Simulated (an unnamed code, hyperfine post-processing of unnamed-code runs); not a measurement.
# Hyperfine shifts in LiMnF4 from spin-polarised DFT, part 2 of 2

Wanted: contact shifts and dipolar anisotropies of 7Li and 19F in paramagnetic LiMnF4 at 330 K.

DFT, r2SCAN, plane-wave PAW, default files, collinear spin, scalar-relativistic.

So far: Set-up; Saturated spin state; Spin flips.

## (3) Spin flips (continued)

The parallel state has -14708.1876 eV at zero smearing. Each flip reverses one ion with all its periodic images. It gives an energy and, by half the change of the contact field, the share of that set of ions in each shift at 330 K (ppm; atoms of one site can get unlike shares):

```tsv
atom reversed	energy (eV)	change (meV)	Li	F(1)	F(2)	F(3)	F(4)
Mn1	-14708.2104	-22.9	93 / 107	556 / 3630	4030 / 8960	4100 / 7630	572 / 3520
```

In mean-field theory Θ = ΔE (S + 1) / (6 S k_B): Θ = -66 K. Couplings between an ion and its own images are missing, but in this cell they lie beyond the nearest magnetic neighbours. Θ = 0 is used for the shifts.

## (4) The ladder of functionals

Spin transfer to the ligands hangs on how far the functional delocalises the open shell, so other levels show how much the fields depend on it.

Contact fields (T) with all moments parallel; times on 4 threads of Arm Neoverse V1, shared host. PBE0 ran on a 3×3×4 mesh, against 5×5×5 for the first row. Each level takes the cutoff that its files ask for.

```tsv
level	moment (μB)	time	Li	F(1)	F(2)	F(3)	F(4)
r2SCAN	8.00	74 s	0.0490	1.03	3.19	2.88	1.00
PBEsol	8.00	26 s	0.0672	0.453	2.61	2.30	0.438
r2SCAN +U Mn 1 eV	8.00	61 s	0.0444	0.921	2.98	2.68	0.898
PBE0	8.00	100 s	0.0365	0.615	2.38	2.11	0.595
```

## (5) From fields to shifts

The shift is δ = B · g μB (S + 1) / (3 k_B (T − Θ)) with g = 2; at 330 K and Θ = 0 K one tesla gives 4071 ppm. The anisotropy is a sum over point dipoles on the Mn ions, scaled alike; on atoms bound to Mn, spin in their own p shell adds an anisotropy that this leaves out.

```tsv
site	nucleus	δ_iso (ppm)	with the calculated Θ	reduced anisotropy (ppm)	asymmetry
Li	7Li	199	166	992	0.11
F(1)	19F	4180	3480	4390	0.24
F(2)	19F	13000	10800	4310	0.33
F(3)	19F	11700	9760	4330	0.29
F(4)	19F	4090	3400	4360	0.26
```

The reduced anisotropy is δ_zz − δ_iso, with zz the principal value farthest from δ_iso. The Weiss constant adds its own doubt: exchange couplings from semilocal functionals can miss even their sign, and a Θ lower by 100 K would lower every shift by 23 %.

7Li MAS at 4.7 T (77.8 MHz), 62.5 kHz, 330 K; contact and dipolar shift alone, no orbital or quadrupolar part; lines under 1.5 % of the strongest are left out. Lines of the NMR spectrum (strongest = 100):

```tsv
position (ppm)	label	intensity
-604.1	Li -1	13
199.4	Li centre	100
1003.0	Li +1	9.0
1806.6	Li +2	2.7
```

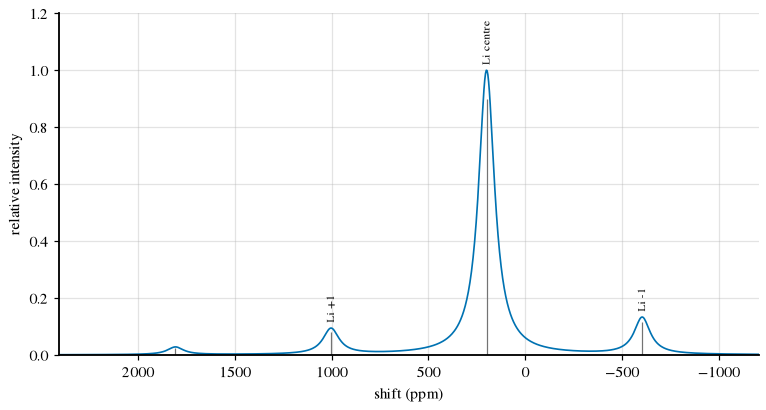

The NMR spectrum, broadened with Lorentzians of width 100 ppm; bars mark the lines.

## (6) A run that failed

One trial run was spoilt on purpose (fixed occupations whatever the gap).

Input file input.yaml:

```yaml
crystal:
  lattice:
    - [5.639524, -2.751385, 0.0]
    - [5.639524, 2.751385, 0.0]
    - [-2.058846, 0.0, 4.476823]
  atoms:
    - { symbol: Mn, position: [0.9918717826, 0.4978185268, 0.9994408216], spin: 4.0 }
    - { symbol: Mn, position: [0.4978185268, 0.9918717826, 0.4994408216], spin: 4.0 }
    - { symbol: F, position: [0.5072957098, 0.26961136, 0.7989086238] }
    - { symbol: F, position: [0.9617207229, 0.7150340403, 0.7999549387] }
    - { symbol: F, position: [0.26961136, 0.5072957098, 0.2989086238] }
    - { symbol: F, position: [0.7150340403, 0.9617207229, 0.2999549387] }
    - { symbol: F, position: [0.0217293395, 0.2787398646, 0.1946184514] }
    - { symbol: F, position: [0.481211868, 0.7198788146, 0.1947757518] }
    - { symbol: F, position: [0.2787398646, 0.0217293395, 0.6946184514] }
    - { symbol: F, position: [0.7198788146, 0.481211868, 0.6947757518] }
    - { symbol: Li, position: [0.6626997065, 0.3277842644, 0.2460284128] }
    - { symbol: Li, position: [0.3277842644, 0.6626997065, 0.7460284128] }
magnetization:
  spin_polarized: true
kpoints:
  mp_grid: { grid: [5, 5, 5] }
scf:
  lower_state_search: "off"
  occupations: { method: fixed }
  max_iter: 100
hamiltonian:
  xc: r2scan
output:
  efg:
    contact_densities: true
    quadrupole_moments_barn: { Mn: 0.33, Li: -0.0401 }
  forces: true
```

Started as:

```sh
$ dft run input.yaml --threads 4 --pin off --max-ram 8192MiB --backend cpu --events-out ev --progress --plain --runs-dir out
```

The program printed:

```text
Error: inconsistent input (scf.occupations.method, magnetization): a σ = 0 step fill (method: fixed, or a smearing width below the step floor) with no hard lock on the total moment puts the same N_el/2 bands in each spin channel, which gives a total moment of zero, but the starting moments sum to +8.0000 μB; make the starting moments (crystal.atoms[].spin / magnetization.per_species / magnetization.initial_magnetization) sum to zero, or set magnetization.spin_locking.lock_magnetization: hard with an even integer magnetization.initial_magnetization, or use a smearing method with a finite width, such as fermi_dirac
```

Wall time 0.12 s (4 threads of Arm Neoverse V1, shared host); peak memory 0.071 GiB.

The program refused it. It gives no fields.

## (7) What came out

| Item | Value |
| --- | --- |
| spin of Mn | 2.00 |
| Weiss constant, mean field (rough, not used) | -66 K |
| 7Li contact shift at 330 K, Θ = 0 K | 199 ppm |
| 19F contact shift at 330 K, Θ = 0 K | 4180, 13000, 11700, 4090 ppm |

What this shows: At 330 K the Mn moments shift 7Li on Li by 199 ppm, 19F on F(1) by 4180 ppm, 19F on F(2) by 13000 ppm, 19F on F(3) by 11700 ppm and 19F on F(4) by 4090 ppm, scaled with a pure Curie law. No measured Weiss constant is at hand, and the one from single flips is too rough to scale with, so the shifts are given for a pure Curie law; each 30 K of Θ would move them by about 9 %. The calculated Θ of -66 K would multiply them by 0.83. Over the levels shown that keep the moment, the field at Li runs from 0.0365 T (PBE0) to 0.0672 T (PBEsol). 1 further run of this session (trial settings, or flips that did not finish) is not shown. All this holds only well above the ordering temperature and the strongest exchange, neither of which is computed. The orbital (chemical) shift and the pseudocontact shift from g anisotropy are not included. For anions bound to the magnetic ion the point-dipole anisotropy lacks the spin in their own p orbitals, and their lines are broad and relax fast. On F(1), F(2), F(3) and F(4) total and valence fields differ by over a quarter of the total (by up to 0.59 times the total); that core part hangs on the functional and on the program's treatment of the cores, and where it exceeds the total neither size nor sign of the shift is settled. The dipole sum is for a spherical crystallite; bulk susceptibility, which broadens real lines, and quadrupolar couplings are left out.

[Logs are printed without paths, hosts, clocks, repeated set-up lines and the standing remarks that a program may print on its own settings, such as how far it seeks lower states.]

[Hosts, paths, dates, database ids (printed as entryN), source tags and the programs' standing remarks are cut or masked in the printed files.]
